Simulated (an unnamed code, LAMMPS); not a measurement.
# Ionic liquid EMIM+ TFSI- with water on MgO(100), from a frame at 350 K (162 atoms): geometry optimisation

Wanted: the relaxed structure of ionic liquid EMIM+ TFSI- with water on MgO(100), from a frame at 350 K (162 atoms) and its electronic structure.

Program: the unnamed code. Level of theory: Kohn-Sham DFT, RPBE+D4, PAW (set soft_2), plane waves. Results are calculated unless marked as measured.

### Step 1. Set-up

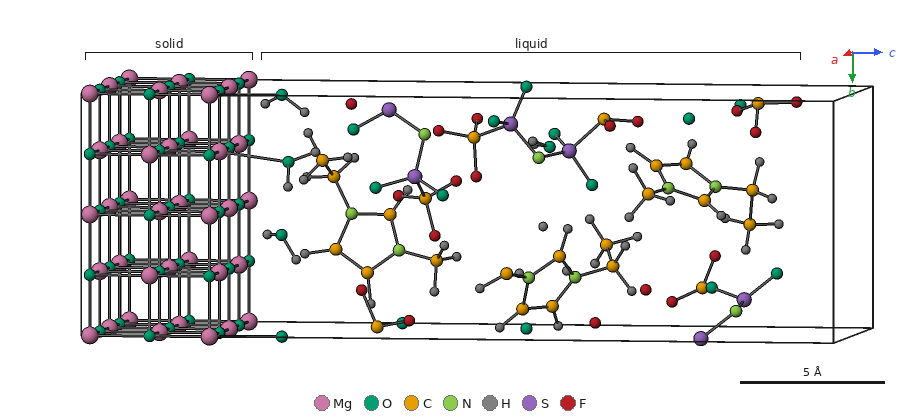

The starting structure, seen from the side, with the c axis across the page (magnesium pink, oxygen teal, carbon orange, nitrogen green, hydrogen grey, sulfur purple, fluorine red). Bonds to atoms that aren't drawn are left out. Some periodic images of atoms are drawn too.

The cell holds 162 atoms: 24 Mg, 40 O, 24 C, 9 N, 41 H, 6 S and 18 F. Cell: a = 8.420 Å, b = 8.420 Å, c = 26.488 Å, α = 90.0°, β = 90.0°, γ = 90.0°. It derives from MgO (MgO(100), 3 layers, 2 x 2 surface cells, a = 4.21 A). 3 EMIM+, 3 TFSI-, 4 H2O placed at random, at 1.48 g/cm³, on a fixed slab of MgO(100), 3 layers, 2 x 2 surface cells, a = 4.21 Å, filling the gap to the slab's periodic image; overlaps pushed apart, then 10 ps at 700 K with MMFF94 bonds, angles, torsions, charges and radii (Halgren, J. Comput. Chem. 17, 490 (1996)) in harmonic and 12-6 forms; SPC/E water (Berendsen, Grigera and Straatsma, J. Phys. Chem. 91, 6269 (1987)); UFF radii (Rappe et al., J. Am. Chem. Soc. 114, 10024 (1992)) and scaled formal charges on the fixed solid; charges of ions scaled by 0.8. Snapshot after 30 ps at 350 K and fixed volume. Regions: solid, 48 atoms (24 Mg and 24 O); liquid, 114 atoms (24 C, 9 N, 41 H, 6 S, 16 O and 18 F).

What the set-up can't give: The network of contacts between molecules at the start is that of the classical potential that made the cell. Only the Γ point is sampled, in a cell whose shortest periodic width is 8 Å.

### Step 2. Making the structure

A classical potential makes the cell.

This step: classical MD, MMFF94 bonds, angles, torsions, charges and radii (Halgren, J. Comput. Chem. 17, 490 (1996)) in harmonic and 12-6 forms; SPC/E water (Berendsen, Grigera and Straatsma, J. Phys. Chem. 91, 6269 (1987)); UFF radii (Rappe et al., J. Am. Chem. Soc. 114, 10024 (1992)) and scaled formal charges on the fixed solid; charges of ions scaled by 0.8 (LAMMPS 22 Jul 2025 - Update 4).

File in.lmp:

```
# ionic liquid EMIM+ TFSI- with water on MgO(100)
units real
atom_style full
boundary p p p
bond_style harmonic
angle_style harmonic
dihedral_style opls
improper_style harmonic
special_bonds lj 0 0 0.5 coul 0 0 0.75
read_data data.lmp
group solid id <= 48
group liq subtract all solid
fix hold solid setforce 0 0 0
neigh_modify exclude group solid solid
neigh_modify delay 0 every 1 check yes one 4000
comm_modify cutoff 12.0
timestep 0.5
thermo_style custom step time temp pe press density
compute tl liq temp
thermo_modify temp tl
thermo_modify norm yes
# push overlapping molecules apart
pair_style soft 2.6
pair_coeff * * 0.0
variable a equal ramp(1,60)
fix ad all adapt 1 pair soft a * * v_a
velocity liq create 700 261896 mom yes dist gaussian
fix lim liq nve/limit 0.03
fix lan liq langevin 700 700 50 261897 zero yes
thermo 1000
run 3000 post no
unfix ad
pair_style lj/cut/coul/long 7.6
pair_modify mix arithmetic
# [... 32 lines left out ...]
compute msd liq msd com yes
thermo 7500
fix md liq nvt temp 350 350 100
run 30000 post no
print "== T350: mean square displacement over the hold $(c_msd[4]:%.2f) A^2"
unfix md
uncompute msd
write_dump all custom T350.dump id type xs ys zs modify sort id
```

Started as:

```sh
$ lmp -in in.lmp -log none -nocite
```

Numbers of over 12 decimals in the logs are rounded to 6 here.

Output:

```text
LAMMPS (22 Jul 2025 - Update 4)
Reading data file ...
  orthogonal box = (0 0 0) to (8.42 8.42 26.48848)
  162 atoms
  orthogonal box = (0 0 0) to (8.42 8.42 26.48848)
  107 bonds
  178 angles
  159 dihedrals
  15 impropers
WARNING: Temperature for thermo pressure is not for group all
WARNING: Bond/angle/dihedral extent > half of periodic box length
   Step          Time           Temp          PotEng         Press         Density
         0   0              700            0.56544284    -6702.5768      1.9570481
      1000   500            660.80357      1.7637371      9357.1842      1.9570481
[... 52 lines left out ...]
WARNING: Bond/angle/dihedral extent > half of periodic box length
   Step          Time           Temp          PotEng         Press         Density
[... 2 lines left out ...]
     30000   29000          323.70208     -18.533888      249.08511      1.9570481
     37500   36500          379.16417     -18.697901      4245.4376      1.9570481
     45000   44000          358.38796     -18.522052      8317.9012      1.9570481
     47000   46000          312.1664      -18.536497      4356.9655      1.9570481
WARNING: Bond/angle/dihedral extent > half of periodic box length
30000 steps with 162 atoms
== T350: mean square displacement over the hold 12.99 A^2
```

The input also reads data.lmp (atoms, bonds and types; not printed here).

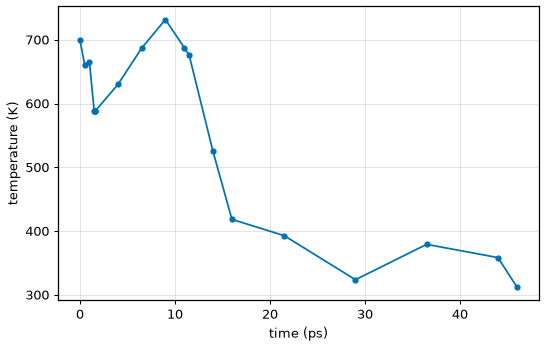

Temperature against time.

### Step 3. Single point at the start

A single point comes first, to see the forces before anything moves.

File input.yaml:

```yaml
crystal:
  lattice:
    - [8.42, 0.0, 0.0]
    - [0.0, 8.42, 0.0]
    - [0.0, 0.0, 26.48848]
  atoms:
    - { symbol: Mg, position: [0.0, 0.0, 0.0] }
    - { symbol: O, position: [0.25, 0.0, 0.0] }
    - { symbol: Mg, position: [0.0, 0.25, 0.07947] }
    - { symbol: O, position: [0.25, 0.25, 0.07947] }
    - { symbol: Mg, position: [0.25, 0.0, 0.07947] }
    - { symbol: O, position: [0.0, 0.0, 0.07947] }
    - { symbol: Mg, position: [0.25, 0.25, 0.0] }
    - { symbol: O, position: [0.0, 0.25, 0.0] }
    - { symbol: Mg, position: [0.0, 0.0, 0.15894] }
    - { symbol: O, position: [0.25, 0.0, 0.15894] }
    - { symbol: Mg, position: [0.25, 0.25, 0.15894] }
    - { symbol: O, position: [0.0, 0.25, 0.15894] }
    - { symbol: Mg, position: [0.0, 0.5, 0.0] }
    - { symbol: O, position: [0.25, 0.5, 0.0] }
    - { symbol: Mg, position: [0.0, 0.75, 0.07947] }
    - { symbol: O, position: [0.25, 0.75, 0.07947] }
    - { symbol: Mg, position: [0.25, 0.5, 0.07947] }
    - { symbol: O, position: [0.0, 0.5, 0.07947] }
    - { symbol: Mg, position: [0.25, 0.75, 0.0] }
    - { symbol: O, position: [0.0, 0.75, 0.0] }
    - { symbol: Mg, position: [0.0, 0.5, 0.15894] }
    - { symbol: O, position: [0.25, 0.5, 0.15894] }
    - { symbol: Mg, position: [0.25, 0.75, 0.15894] }
    - { symbol: O, position: [0.0, 0.75, 0.15894] }
    - { symbol: Mg, position: [0.5, 0.0, 0.0] }
    - { symbol: O, position: [0.75, 0.0, 0.0] }
    - { symbol: Mg, position: [0.5, 0.25, 0.07947] }
    - { symbol: O, position: [0.75, 0.25, 0.07947] }
    - { symbol: Mg, position: [0.75, 0.0, 0.07947] }
    - { symbol: O, position: [0.5, 0.0, 0.07947] }
    - { symbol: Mg, position: [0.75, 0.25, 0.0] }
    - { symbol: O, position: [0.5, 0.25, 0.0] }
    [... 124 atom lines left out ...]
    - { symbol: O, position: [0.78147, 0.28856, 0.25262] }
    - { symbol: H, position: [0.75655, 0.24783, 0.28718] }
    - { symbol: H, position: [0.84706, 0.38718, 0.25539] }
    - { symbol: O, position: [0.90547, 0.58224, 0.2499] }
    - { symbol: H, position: [0.81318, 0.587, 0.22618] }
    - { symbol: H, position: [0.91163, 0.68344, 0.26956] }
kpoints:
  mp_grid: { grid: [1, 1, 1] }
hamiltonian:
  xc: rpbe
  dispersion: d4
scf:
  occupations: { method: fixed }
output:
  forces: true
  stress: true
  populations: intrinsic
  dos:
    method: { smearing: { sigma: 0.15 } }
    de: 0.1
    projected:
      site_lists:
        C: [C]
        F: [F]
        H: [H]
        Mg: [Mg]
        "N": ["N"]
        solid: [0, 1, 2, 3, 4, 5, 6, 7, 8, 9, 10, 11, 12, 13, 14, 15, 16, 17, 18, 19, 20, 21, 22, 23, 24, 25, 26, 27, 28, 29, 30, 31, 32, 33, 34, 35, 36, 37, 38, 39, 40, 41, 42, 43, 44, 45, 46, 47]
  eigenvalues: true
```

Started as:

```sh
$ dft run input.yaml --threads 4 --pin off --max-ram 8192MiB --backend cpu --events-out ev --progress --plain --runs-dir out
```

Output:

```text
Engine: dft, x86_64-unknown-linux-gnu
Pseudopotentials: kind: paw
Pseudopotential: Mg, paw, valence charge 10, recommended cutoff 420 eV (normal), Mg.paw
Pseudopotential: O, paw, valence charge 6, recommended cutoff 420 eV (normal), O.paw
Pseudopotential: C, paw, valence charge 4, recommended cutoff 420 eV (normal), C.paw
Pseudopotential: N, paw, valence charge 5, recommended cutoff 420 eV (normal), N.paw
Pseudopotential: H, paw, valence charge 1, recommended cutoff 420 eV (normal), H.paw
Pseudopotential: S, paw, valence charge 6, recommended cutoff 420 eV (normal), S.paw
Pseudopotential: F, paw, valence charge 7, recommended cutoff 420 eV (normal), F.paw
[... 5 lines on functional and potentials left out ...]
Crystal: 162 atoms, lattice volume = 1877.938 Å³
Basis set: ecut = 420 eV, 36669 PW (Γ), exchange–correlation on 120×120×360 points (8 copies of the dense FFT grid, shifted against one another)
Bands: 574, of which v1, the nominal top of the filled ones, is band 412 counted from 1 (411 counted from 0)
Symmetry: 1 space group operations
Space group: P1 (ITA 1), of the structure as read, at distance tolerance 1.2e-4 Å
k-points: 1
[... 21 lines on functional and potentials left out ...]
Initial density: superposition of atomic densities (neutral atoms: chi_scale 0, normalization atom), corrected by the library's trained network
Initial wavefunctions: pseudopotential atomic-orbital guess
Functional: x = rpbe, c = pbe(β = 0.066725)
SCF iter   1: F=—  HF=-99275.652406 eV  |F-HF|=—  |Δ(HF+E_count)|=         —  Δρ=7.33e-3  dr2=1.51e0  ethr=1.77e-3  ⟨swp⟩=4.0  Hψ=2094  notcnv=0  defer=160
preconditioner: auto → Resta (q_TF=auto, 2.378 Å⁻¹)  ε∞=2.8  [insulator: Δε(μ)=3.519 eV  Ē_g=15.579 eV  n_scr=432 (ndim 8)  ℏωp=20.9 eV  f_vac=0.259  ε∞_Penn≈2.8]
SCF iter   2: F=—  HF=-99275.256003 eV  |F-HF|=—  |Δ(HF+E_count)|=   3.96e-1  Δρ=3.61e-3  dr2=3.49e-1  ethr=1.83e-4  ⟨swp⟩=2.0  Hψ=727  notcnv=0  defer=160
SCF iter   3: F=—  HF=-99275.195295 eV  |F-HF|=—  |Δ(HF+E_count)|=   6.07e-2  Δρ=1.60e-3  dr2=9.71e-2  ethr=4.24e-5  ⟨swp⟩=3.0  Hψ=710  notcnv=0  defer=160
SCF iter   4: F=—  HF=-99275.165067 eV  |F-HF|=—  |Δ(HF+E_count)|=   3.02e-2  Δρ=6.03e-4  dr2=1.11e-2  ethr=1.18e-5  ⟨swp⟩=2.0  Hψ=964  notcnv=0  defer=159
SCF iter   5: F=—  HF=-99275.162480 eV  |F-HF|=—  |Δ(HF+E_count)|=   2.59e-3  Δρ=4.65e-4  dr2=4.10e-3  ethr=1.35e-6  ⟨swp⟩=2.0  Hψ=735  notcnv=0  defer=160
SCF iter   6: F=—  HF=-99275.161637 eV  |F-HF|=—  |Δ(HF+E_count)|=   8.43e-4  Δρ=1.51e-4  dr2=4.54e-4  ethr=4.98e-7  ⟨swp⟩=2.0  Hψ=717  notcnv=0  defer=159
SCF iter   7: F=—  HF=-99275.161582 eV  |F-HF|=—  |Δ(HF+E_count)|=   5.49e-5  Δρ=5.61e-5  dr2=6.70e-5  ethr=5.51e-8  ⟨swp⟩=2.0  Hψ=711  notcnv=0  defer=158
SCF iter   8: F=—  HF=-99275.151743 eV  |F-HF|=—  |Δ(HF+E_count)|=   9.84e-3  Δρ=3.22e-5  dr2=1.73e-5  ethr=8.13e-9  ⟨swp⟩=2.0  Hψ=986  notcnv=0  defer=159
SCF iter   9: F=—  HF=-99275.151747 eV  |F-HF|=—  |Δ(HF+E_count)|=   4.21e-6  Δρ=1.09e-5  dr2=2.14e-6  ethr=2.10e-9  ⟨swp⟩=2.0  Hψ=715  notcnv=0  defer=159
SCF iter  10: F=—  HF=-99275.151748 eV  |F-HF|=—  |Δ(HF+E_count)|=   9.50e-7  Δρ=6.30e-6  dr2=6.69e-7  ethr=2.60e-10  ⟨swp⟩=2.0  Hψ=715  notcnv=0  defer=159
SCF iter  11: F=-99275.151748 eV  HF=-99275.151748 eV  |F-HF|=2.88e-8  |Δ(HF+E_count)|=   7.71e-8  Δρ=1.72e-6  dr2=5.97e-8  ethr=1.21e-11  ⟨swp⟩=18.0  Hψ=4163  notcnv=0
SCF 1 converged in 11 iterations: F = -99275.151748 eV  dr2 = 5.97e-8
  greatest PAW one-centre occupation: 1.000 electrons in one spin orbital (limit 2), on the Mg atom at site 14 (counted from 0), in its partial waves of l = 0
SCF converged after 11 iterations
Free energy (F): -99275.151748 eV
Harris-Foulkes:  -99275.151748 eV  (|F-HF|=2.88e-8)
Internal energy: -99275.151748 eV  (E = F + TS)
E sigma→0 (E₀):  -99275.151748 eV
Fermi energy:    3.288227 eV
--- Per-component energies (eV) ---
  E_band       = -12248.149961
  E_kinetic    = 17306.998602
  E_local      = -227743.102791  (includes V_loc(G=0)·N_el)
  E_nonlocal   = 6729.409940
  E_hartree    = 102375.090845
  E_xc         = -7807.863041
  E_vxc        = -9689.769011  (∫ρ·V_xc dr)
  E_paw        = -24304.465950  (= ΣΔE_a)
  E_vpaw       = -3601.947668  (= ΣTr[D̂ρ^β])
  E_aug_tail   = 0.080685  (compensation charges beyond the density's cutoff)
  E_ewald      = 34204.106525
  E_disp       = -32.807366  (pairwise vdW)
  E_core_change = -2.599196  (= ΣΔE_core)
  E_smearing   = -0.000000  (= −TS)
  E_closure    = -0.000000  (closes the sum)
  Σ components = -99275.151748   (vs F -99275.151748, Δ=0.00e0)
--- Forces (eV/Å), atoms counted from 1 ---
  atom   1  Mg    -0.06888597    -0.06986482     0.24925839
  atom   2  O     -0.02085232     0.05138128    -0.47899384
  atom   3  Mg     0.00909164    -0.02765904     0.02954784
  atom   4  O      0.00750767     0.05587728     0.02136454
  atom   5  Mg    -0.01748012     0.00145683    -0.05419475
  atom   6  O      0.00440407     0.02518783     0.06887846
  atom   7  Mg    -0.00172897    -0.09188541     0.38349788
  atom   8  O      0.04212136     0.05683328    -0.56938555
  atom   9  Mg     0.45842005    -0.08541430    -0.06928494
  atom  10  O      0.18756014    -0.06885313     0.57473320
  atom  11  Mg    -0.01500196    -0.16926668    -0.56294660
  atom  12  O      0.19932063     0.18983196     0.23059234
  atom  13  Mg    -0.10284246     0.06740092     0.32078912
  atom  14  O      0.00290413    -0.04970898    -0.66353048
[...]
atom 161  H      0.38678260    -0.13960906     0.32357335
  atom 162  H     -0.24248248    -0.94397309    -0.92532226
  max |Σ_I F_I| component: 1.58e-4 eV/Å
--- Stress (GPa, compression-positive) ---
        0.477978       0.290601      -0.622731
        0.290600       0.771438       0.109298
       -0.622730       0.109298       3.200761
  P = ⅓ Tr σ = 1.4834 GPa (14.834 kbar)
--- Band table (eV) ---
  k-point 0: bands = ["-69.9430", "-69.8986", "-69.8874", "-69.8056", [... 558 levels ...], "13.4907", "13.5743", "13.5754", "13.6421", "13.6706", "13.7126", "13.7790", "13.7968", "13.8562", "13.8862", "13.9015", "13.9416"]
--- intrinsic populations: 162 sites ---
  site symbol       q [e]
     0     Mg      8.4411
     1      O      7.5456
     2     Mg      8.4727
[...]
161      H      0.6022
  spilling = 0.000000 (of n_electrons = 824.000000)
```

The job ended after 29 s (4 threads of Intel Xeon Platinum 8559C (Emerald Rapids), shared host; peak memory 3.1 GiB).

In the SCF lines HF is the Harris–Foulkes energy and dr2 the Hartree energy of the density residual, in eV; the loop may stop once dr2 is under the threshold and the program's other checks hold. Hψ counts applications of the Hamiltonian.

Numbers from this run:

| Item | Value |
| --- | --- |
| free energy | -99275.1517 eV |
| free energy per atom | -612.8096 eV/atom |
| SCF cycles | 11 |
| pressure | 1.483 GPa |
| r.m.s. force component | 0.9524 eV/Å |
| longest force | 5.902 eV/Å |
| Fermi energy | 3.288 eV |
| gap (highest filled to lowest empty level) | 2.15 eV |

The r.m.s. force component of 0.95 eV/Å and the pressure of 1.5 GPa set the starting point.

Neighbours are counted within 1.21 Å (H-O), 1.34 Å (H-C), 2.42 Å (O-Mg), 1.88 Å (O-S), 1.85 Å (C-C), 1.62 Å (C-F), 1.79 Å (C-N), 2.21 Å (C-S), 2.02 Å (N-S), cutoffs set anew for this text.

Length of the force by element and coordination:

```
element  coordination  atoms  mean length of the force (eV/Å)  spread   least   most
      C           all     24                             2.58    1.06   0.877   5.90
      C             3      9                             2.88    1.33   0.877   5.90
      C             4     15                             2.40   0.816   0.986   4.07
      F           all     18                             1.21   0.809   0.370   3.41
      H           all     41                            0.989   0.505   0.196   2.39
     Mg           all     24                            0.352   0.241  0.0213  0.957
     Mg             5     16                            0.472   0.201   0.266  0.957
     Mg             6      8                            0.111  0.0849  0.0213  0.247
      N           all      9                             2.17   0.503    1.26   2.94
      N             2      3                             2.09   0.688    1.26   2.94
      N             3      6                             2.21   0.372    1.75   2.90
      O           all     40                            0.728   0.640  0.0603   3.29
      O             1     12                             1.42   0.704   0.552   3.29
      O             2      4                            0.712   0.260   0.394   1.08
      O             5     16                            0.519   0.200   0.144  0.883
      O             6      8                            0.112  0.0391  0.0603  0.178
      S           all      6                             3.59   0.469    2.70   4.02
```

(Continued in part 2 of 3.)

[Logs are printed without paths, hosts, clocks, repeated set-up lines and the standing remarks that a program may print on its own settings, such as how far it seeks lower states.]

[Hosts, paths, dates, database ids (printed as entryN), source tags and the programs' standing remarks are cut or masked in the printed files.]

[The MMFF94 radii named for the starting cell were scaled by 0.96; in molecules described by MMFF94, hydrogen bound to N, O or S took a small fixed 12-6 site in their place.]
